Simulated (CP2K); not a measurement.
System: NiS, space group P6_3/mmc (No. 194).

Starting cell:
```
CELL_PARAMETERS angstrom
3.42500 0.00000 0.00000
-1.71250 2.96614 0.00000
0.00000 0.00000 5.34000
ATOMIC_POSITIONS crystal
Ni 0.00000 0.00000 0.50000
Ni 0.00000 0.00000 0.00000
S 0.66667 0.33333 0.75000
S 0.33333 0.66667 0.25000
```

How it was computed, with CP2K 2026.2: DFT in Gaussian orbitals with a plane-wave density, collinear spins; energies at scaled volumes of the given cell, shape and fractions fixed, counted from the fit's minimum, third-order Birch-Murnaghan fit. Level: PBE, collinear spin.

- k mesh: 9×9×5
- occupations: Fermi–Dirac
- smearing width: 0.05 eV
- potentials: GTH PBE with UZH TZVP basis (short range sets on d metals)
- density cutoff: 8163 eV
- program settings: ngrids 5, basis sets Ni TZVP-MOLOPT-SR-GTH-q18, basis sets S TZVP-MOLOPT-PBE-GTH-q6, cutoff ry 600 Ry, rel cutoff ry 60 Ry

Predict the energy against volume. The volume takes the values 12.75, 13.02, 13.29, 13.56, 13.83, 14.10, 14.38 Å³/atom.

A third-order Birch–Murnaghan fit gives V0 = 13.43 Å³/atom, B0 = 136 GPa and B′ = 5.9. The energy is 16.63 meV/atom at volume 12.75 Å³/atom and 23.90 meV/atom at 14.38 Å³/atom; the lowest computed point is at volume 13.56 Å³/atom (0.44 meV/atom), in a single well.

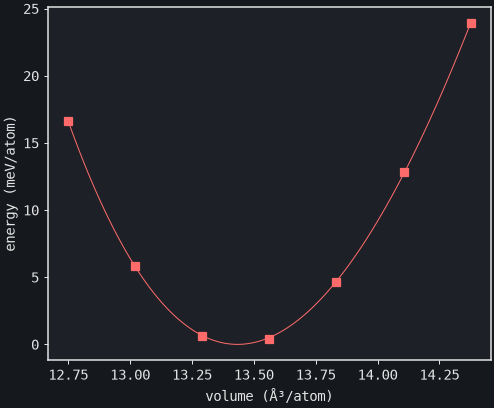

Keep in mind: shape and atomic fractions are frozen while scaling, which makes layered, chain and framework solids too stiff.

Cost: the PBE equation of state behind this (4 atoms in its input) took 23 min of wall time on one thread of Arm Neoverse N1. The host was shared, so the time is rough.
